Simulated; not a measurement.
# GaAs: vibrational heat capacity

GaAs, cubic, space group F4̄3m (No. 216), a = 5.603 Å. The phonons behind the curve were computed with LDA from displaced atoms in supercells that cover a 6 × 6 × 6 mesh of wavevectors, at the computed lattice constants.

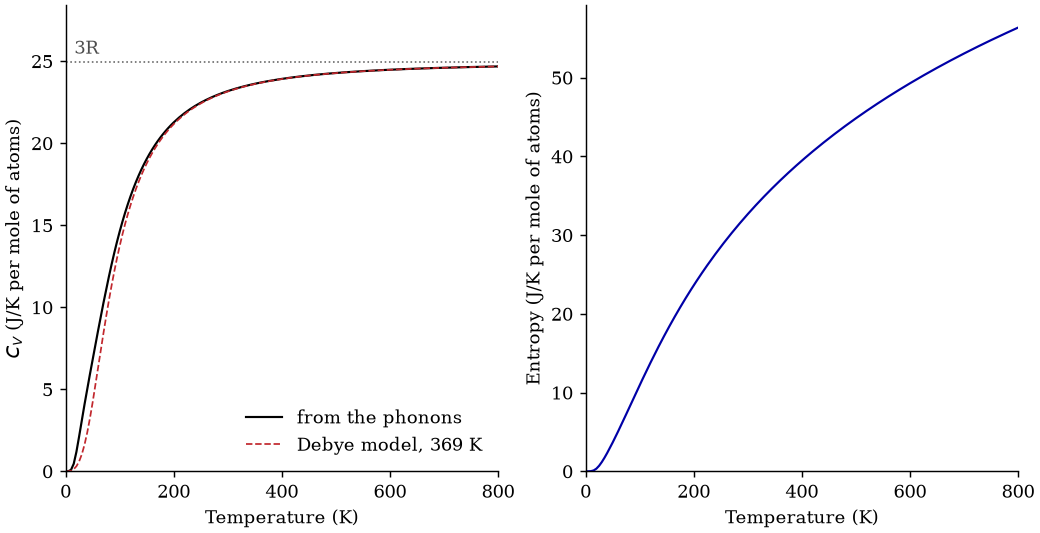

At 300 K the heat capacity is 23.2 J/K per mole of atoms, 93 % of the classical 3R = 24.9. It passes half of the classical value at 84 K. The highest phonon frequency is 286 cm⁻¹, which corresponds to 411 K: far below that temperature the stiffest modes are hardly excited. The dashed line is a Debye model with 369 K, taken from the second moment of the spectrum. It departs most near 45 K, where it is 2.7 J/K lower than the sum over the computed modes. The vibrational entropy at 300 K is 32.7 J/K per mole of atoms. All of this is harmonic, at constant volume.

Measured cost: 18 min on 1 × NVIDIA GB200 (shared by up to 2 runs) with 18 threads of Arm Neoverse V2, shared host (finite-displacement phonons and thermal conductivity, LDA, GaAs, 2 atoms in the unit cell, k-mesh 12×12×12, cutoff 420 eV, q-mesh 6×6×6, third-order supercell 3×3×3, dense mesh 19×19×19).
